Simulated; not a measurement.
# InF3 (R-3c): F_i (6-fold void), q = 0, part 2 of 2

Aim: the structure, spin and electronic states of F_i (6-fold void) in InF3 (R-3c) with charge 0. The model is a cell of 64 host atoms with 1 F put in.

Plane-wave PAW DFT, PBEsol; relaxation and single points of a defect supercell.

So far: The starting structure; Relaxing the atoms, PBEsol.

## Step 3: Single point on the relaxed structure

Level of this step: plane-wave PAW DFT, PBEsol; single point of a neutral defect supercell on the structure relaxed with PBEsol.

The relaxed structure is kept and the sampling changed to a 2×2×2 shifted mesh. This run also reports how far each state near the gap is spread, and the spin density at the nuclei.

The sampling is now a 2×2×2 shifted mesh.

File q0_M1.point/input.yaml:

```yaml
crystal:
  checkpoint: "../q0_M1.relax.run"
  host: checkpoint
basis:
  ecutwfc: 420
  xc_grid: 2
hamiltonian:
  xc: pbesol
kpoints:
  mp_grid: { grid: [2, 2, 2], shift: [0.5, 0.5, 0.5] }
magnetization:
  spin_polarized: true
  initial_magnetization: 1
  spin_locking: { lock_magnetization: hard }
scf:
  occupations: { method: fermi_dirac, width: 0.01 }
  max_iter: 60
output:
  forces: true
  eigenvalues: true
  charged_corrections:
    epsilon: [2.34, 2.34, 2.39]
    static_epsilon: [6.02, 6.02, 6.89]
    defect_position: [0.087261, 0.087261, 0.087261]
  eigenstates: { localisation: true }
  populations: true
  efg: {}
  band_densities: [{ bands: [v1, v1] }, { bands: [c1, c1] }]
  write_density: true
  write_potential: true
  volumetric_format: npy
  elf: true
checkpoint:
  read: "../q0_M1.relax.run"
  write: "../q0_M1.point.run"
  compress: false
  write_wavefunctions: false
  write_every: 100000
```

Run with:

```
$ dft run input.yaml --threads 4 --pin off --max-ram 7536MiB --backend cpu --events-out ev --progress --plain --runs-dir out
```

Numbers of over 12 decimals in the logs are rounded to 6 here.

The program printed:

```text
[...]
crystal.checkpoint: the structure is that of <dir>, a `relax` run, at its step 18: its result, under pbesol at a charge of 0 e; 65 atoms read, 0 with a starting moment; crystal.structure_sha256 for this input is
In: output.efg is read without spin–orbit coupling, which moves field gradients at and beside such atoms by some per cent and up to a factor of two; PAW files take it under magnetization.noncollinear and magnetization.spin_orbit
[...]
Crystal: 65 atoms, lattice volume = 974.261 Å³
Basis set: ecut = 420 eV, 19017 PW (Γ), exchange–correlation on 160×160×160 points (8 copies of the dense FFT grid, shifted against one another)
Bands: 341, of which v1, the nominal top of the filled ones, is band 276 counted from 1 (275 counted from 0)
Symmetry: 1 space group operations
[...]
k-points: 4 of 8 (time reversal used)
[...]
Stability of the state it starts from, as read at its close in the collinear treatment: not read negative (Ritz values of 1 − χ₀K, real part plus size of imaginary part, from 0.96 to 1.2, by its mixing steps under no symmetry); [...]
Starting moments: Σ|m| = 1 μB on 65 of 65 sites; this step starts from the density that it was given
[...]
iter 1 solved again at ethr=4.19e-8 eV; its pass at ethr=3.10e-3 eV (dr2=2.31e-4 eV) is discarded
[...]
SCF iter   6: F=-127649.870189 eV  HF=-127649.870189 eV  |F-HF|=4.45e-9  |Δ(HF+E_count)|=   1.18e-7  Δρ=1.50e-6 (↑9.38e-7 ↓1.50e-6)  dr2=4.67e-8  dr2_m=1.61e-9  M=1.000 μB ∫|m|=1.116 μB  ethr=1.81e-11  ⟨swp⟩=5.0  Hψ=15236  notcnv=0
SCF 1 converged in 6 iterations: F = -127649.870189 eV  dr2 = 4.67e-8
[...]
SCF converged after 6 iterations
[...]
Magnetization: 1.0000 μB (276.0000 up, 275.0000 down)
Absolute magnetization: 1.1190 μB (∫|ρ↑−ρ↓|, with the PAW one-centre terms)
[...]
Per-site moments (μB) at R_I (Å): [(-0.00130579, 0.857201), (-2.2295721195713584e-6, 0.857919), (-1.4562878969733312e-5, 0.857693), [... 62 left out ...]
Free energy (F): -127649.870189 eV
[...]
Internal energy: -127649.870189 eV  (E = F + TS)
E sigma→0 (E₀):  -127649.870189 eV
Fermi energy:    1.807264 (↑ 3.260547, ↓ 1.803221) eV
[...]
--- Forces (eV/Å), atoms counted from 1 ---
  atom   1  In     0.00221101    -0.00186639    -0.00499263
  atom   2  In    -0.00069917     0.00038833     0.00229354
  [... 9 atoms left out ...]
  atom  12  F      0.00004793    -0.00166240    -0.00224108
  atom  13  F     -0.00159518    -0.00341059     0.00126713
  [... 4 atoms left out ...]
  atom  18  In     0.00388551    -0.00098837     0.00008413
  [... 4 atoms left out ...]
  atom  23  F     -0.00288208     0.00091851    -0.00116879
  atom  24  F     -0.00123809    -0.00120052    -0.00060487
  [... 9 atoms left out ...]
  atom  34  In    -0.00545649    -0.00034524    -0.00133176
  atom  35  F     -0.00244323     0.00147658    -0.00536961
  [... 2 atoms left out ...]
  atom  38  F     -0.00192466    -0.00253340    -0.00426215
  [... 26 atoms left out ...]
  atom  65  F      0.00066559     0.00168687     0.00716704
  max |Σ_I F_I| component: 8.05e-6 eV/Å
--- PAW observables at the nuclei: V_zz in 10²¹ V/m², potentials from the cell's mean, atoms counted from 1 ---
  atom   1  In V_zz =    +5.299280   η = 0.3094   by run symmetry: allowed
            electrostatic potential = -7933.561446 V   contact ρ = 1131234.656311 e/Å³   contact ρ_s (e/Å³): all electrons -0.450919, valence -0.441260
  [... 20 lines on atoms farther from the defect left out ...]
  atom  12  F  V_zz =   +13.557256   η = 0.2396   by run symmetry: allowed
[...]
atom  13  F  V_zz =   +13.123405   η = 0.2820   by run symmetry: allowed
[...]
atom  18  In V_zz =    -1.909312   η = 0.5362   by run symmetry: allowed
[...]
atom  23  F  V_zz =   +13.224426   η = 0.2794   by run symmetry: allowed
[...]
atom  24  F  V_zz =   +12.996507   η = 0.2705   by run symmetry: allowed
[...]
atom  34  In V_zz =    +5.229222   η = 0.3012   by run symmetry: allowed
[...]
atom  35  F  V_zz =   +13.392694   η = 0.1838   by run symmetry: allowed
[...]
atom  38  F  V_zz =   +24.438314   η = 0.3661   by run symmetry: allowed
[...]
atom  65  F  V_zz =   +15.041274   η = 0.8681   by run symmetry: allowed
[...]
--- Band table (eV; the first three rows and the last of 8) ---
[...]
[... further k-points left out ...]
--- Löwdin populations: 65 sites ---
  site symbol       q [e]    m [muB]
     0     In     11.5348    -0.0097
     1     In     11.5137    -0.0000
  [... 9 atoms left out ...]
    11      F      7.4591     0.0043
    12      F      7.4598     0.0006
  [... 4 atoms left out ...]
    17     In     11.5148    -0.0002
  [... 4 atoms left out ...]
    22      F      7.4603     0.0042
    23      F      7.4634     0.0004
  [... 9 atoms left out ...]
    33     In     11.5309    -0.0094
    34      F      7.4574     0.0163
  [... 2 atoms left out ...]
    37      F      7.2262     0.5196
  [... 26 atoms left out ...]
    64      F      7.2645     0.3904
  spilling = 0.002894 (of n_electrons = 551.000000)
--- Band densities, each state counted as filled ---
  window                                       electrons  max residual (eV)  cut levels
  bands: [v1, v1]                    1.000000 + 1.000000             3.7e-5           0
  bands: [c1, c1]                    1.000000 + 1.000000             4.7e-5           0
```

Wall time 4.5 min (4 threads of Arm Neoverse V1, shared host); peak memory 6.2 GiB; 17 min of CPU time.

Reading the cycles: dr2 is the Hartree energy of the density residual (eV), the measure of convergence; HF is the Harris–Foulkes estimate of the energy, which meets the free energy F at convergence.

Under PBEsol at a 2×2×2 shifted mesh the largest force component on this structure is 0.01 eV/Å.

From eigenstates.tsv, first k-point; energies on the run's zero. The participation number counts the atoms that a state is spread over, of 65; bands count from 0.

```tsv
spin	band	energy (eV)	occupation	participation	largest share on	share
down	269	0.948	1.00	40.2	F20	0.05
down	270	0.968	1.00	40.8	F13	0.05
down	271	0.977	1.00	43.3	F23	0.04
down	272	0.990	1.00	36.9	F28	0.05
down	273	1.018	1.00	14.8	F23	0.17
down	274	1.128	1.00	10.1	F65	0.18
down	275	2.487	0.00	2.6	F38	0.49
down	276	5.392	0.00	58.0	In1	0.03
down	277	6.752	0.00	59.1	In34	0.03
down	278	7.508	0.00	39.0	In34	0.08
down	279	7.522	0.00	37.2	In1	0.09
up	270	0.944	1.00	35.1	F24	0.05
up	271	0.963	1.00	37.3	F23	0.07
up	272	0.971	1.00	42.1	F28	0.07
up	273	0.986	1.00	36.4	F23	0.07
up	274	1.008	1.00	20.7	F12	0.13
up	275	1.123	1.00	7.2	F35	0.22
up	276	5.386	0.00	57.9	In1	0.03
up	277	6.743	0.00	58.9	In34	0.03
up	278	7.491	0.00	38.2	In34	0.07
up	279	7.502	0.00	35.3	In34	0.08
up	280	7.534	0.00	33.5	In41	0.08
```

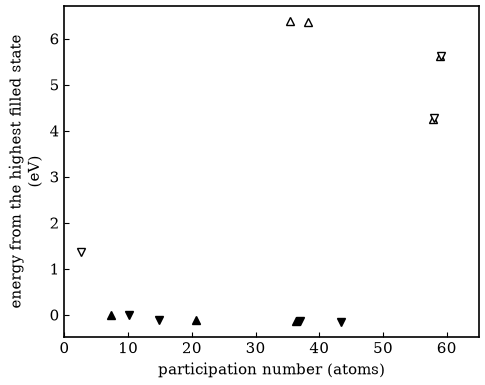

States next to the filling edge at the first k-point: energy against spread. Filled marks are occupied, open marks empty; triangles up and down are the spins.

Under PBEsol at the first k-point of a 2×2×2 shifted mesh, the highest filled state is spin down, spread over 10 of 65 atoms, and the lowest empty one, 1.36 eV above it, is spin down, spread over 3 of 65 atoms.

Valence electrons by atom (Löwdin), nearest atoms first, with the excess over far atoms of the same element, which can also hold differences between inequivalent host sites (the log counts sites from 0):

```tsv
atom	distance from the centre (Å)	electrons	excess
F65	1.20	7.264	-0.196
F13	2.27	7.460	0.000
F23	2.28	7.460	0.000
F24	2.29	7.463	0.003
F12	2.39	7.459	-0.001
In1	2.51	11.535	0.020
F35	2.51	7.457	-0.003
F38	3.10	7.226	-0.234
```

The largest moments in the atoms' spheres: F38 0.49, F65 0.37, F44 0.09, F35 0.02, F12 0.00, F23 0.00 μB.

Isotropic hyperfine couplings from the contact spin densities (Fermi contact term with core polarisation, no dipolar part), the largest:

```tsv
atom	isotope	distance from the centre (Å)	contact spin density (e/Å³)	A (MHz)
F65	19F	1.20	0.237	147.6
F38	19F	3.10	0.164	102.0
F44	19F	5.36	0.151	94.0
In1	115In	2.51	-0.451	-65.8
In34	115In	3.12	-0.415	-60.6
In49	115In	5.93	-0.0880	-12.8
In42	115In	5.82	-0.0834	-12.2
F35	19F	2.51	0.0182	11.3
F56	19F	4.08	-0.0125	-7.8
F37	19F	3.87	-0.0118	-7.4
```

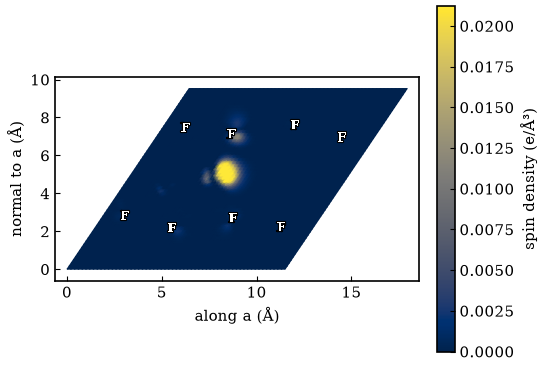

Spin density in the ac plane at fractional y = 0.087, through the centre, with atoms of F within 0.45 Å of it.

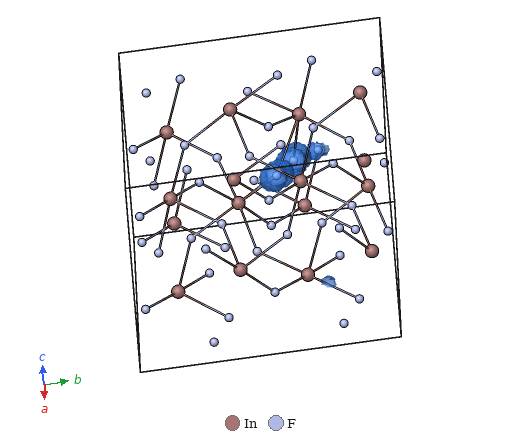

Surface of spin density = 0.1 e/Å³, which holds about 70 % of the integral of its size. Bonds to atoms that aren't drawn are left out.

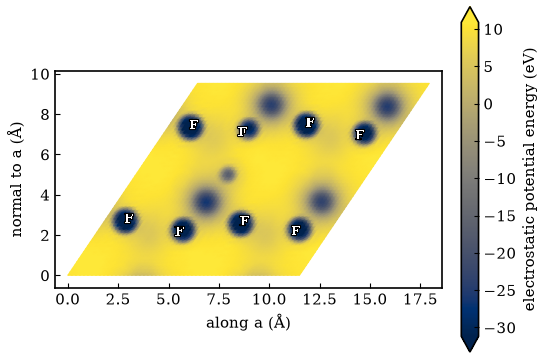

Electrostatic potential energy in the ac plane at fractional y = 0.087, through the centre, with atoms of F within 0.45 Å of it. With pseudopotentials it is smooth inside the atoms' cores, unlike the true potential.

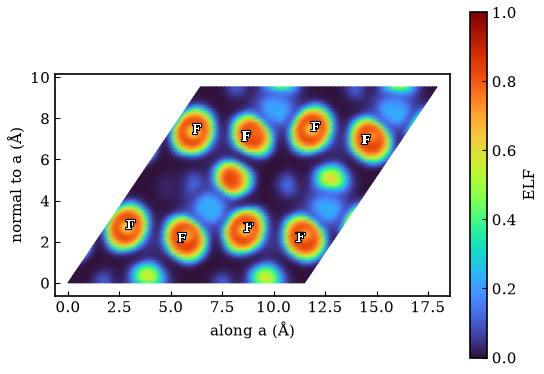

ELF in the ac plane at fractional y = 0.087, through the centre, with atoms of F within 0.45 Å of it. It is the smooth field of the valence electrons, not physical close to the nuclei.

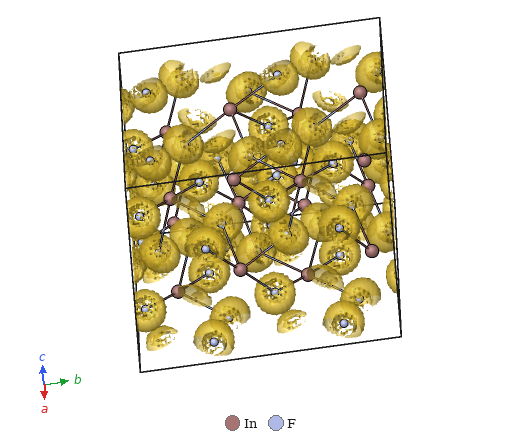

Surface of ELF = 0.78. Bonds to atoms that aren't drawn are left out.

From the caveats of place-levels on the PBEsol run of this state at a 2×2×2 shifted mesh, each cut to its opening words:

- charge 0 (1 μB): its displacements don't fall off away from the defect: farther atoms stand 0.028 Å off the host's places

## Step 4: Summary of results

```
charge                                                                 : 0
total moment                                                           : 1.00 μB, locked in the input
energy gained in the first finished relaxation of this state as set up : 1.96 eV, from the start as set up
largest displacement from the places given at the start                : 1.19 Å
neighbours of F65                                                      : F 1.96, In 2.20, In 2.21, F 2.47, F 2.61, F 2.66, F 2.68 Å
highest filled state at the first k-point                              : spin down, spread over 10 of 65 atoms
lowest empty state at the first k-point                                : 1.36 eV above it, spin down, spread over 3 of 65 atoms
largest moment in an atom's sphere                                     : 0.49 μB on F38
largest contact hyperfine coupling                                     : 148 MHz (19F, F65)
```

In words: At charge 0 the cell relaxes by 1.96 eV from its start (a figure that depends in part on that start) in its first finished relaxation; after the last one (PBEsol) atoms stand up to 1.19 Å from the places given at the start; at the first k-point the highest filled state is spread over 10 of 65 atoms and the lowest empty one lies 1.36 eV above it. place-levels (PBEsol) holds charge 0 at 1 μB, and puts (0/−1) at 1.28 eV above the valence top, with a gap of 4.17 eV. The energy fell by 1.961 eV from the randomly displaced start; against the sites as typed, F65 ends farthest off, by 1.19 Å, once the mean shift is taken out. F65 ends 1.20 Å from where it was put, so the defect's name tells the start alone. What this leaves open: PBEsol makes the gap too small and tends to spread out bound carriers; spin–orbit coupling, which can matter with heavy atoms, is left out.

[Logs are printed without paths, hosts, clocks, repeated set-up lines and the standing remarks that a program may print on its own settings, such as how far it seeks lower states.]

[Hosts, paths, dates, database ids (printed as entryN), source tags and the programs' standing remarks are cut or masked in the printed files.]

[A defect's name tells the site on which it was built; relaxed atoms can leave that site.]

[For some hosts the program warned that the k-mesh of the response run may be too coarse for force constants and the static dielectric constant; such warnings are not shown here.]
